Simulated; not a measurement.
# Ba: vibrational heat capacity

Barium (Ba, space group Im3̄m, No. 229), a = 5.018 Å. The phonons behind the curve were computed with PBE by density-functional perturbation theory on 4 × 4 × 4 wavevectors (a plane-wave cutoff of 420 eV and 12 × 12 × 12 k-points), at the computed lattice constants.

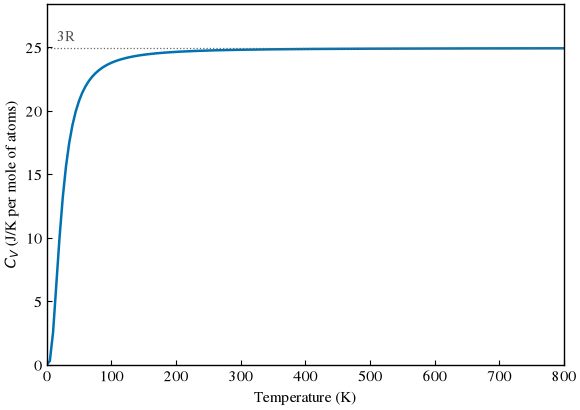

At 300 K the heat capacity is 24.8 J/K per mole of atoms, 99 % of the classical 3R = 24.9. It passes half of the classical value at 24 K. The highest phonon frequency is 75 cm⁻¹, which corresponds to 108 K: far below that temperature the stiffest modes are hardly excited. The calculation is harmonic and at constant volume, so a measured heat capacity at constant pressure lies somewhat higher at high temperature.

Cost of the run (DFPT phonons, PBE, Ba, 1 atom, k-mesh 12×12×12, cutoff 420 eV, q-mesh 4×4×4): 81 s of wall time on 4 threads of Arm Neoverse V2, shared host.
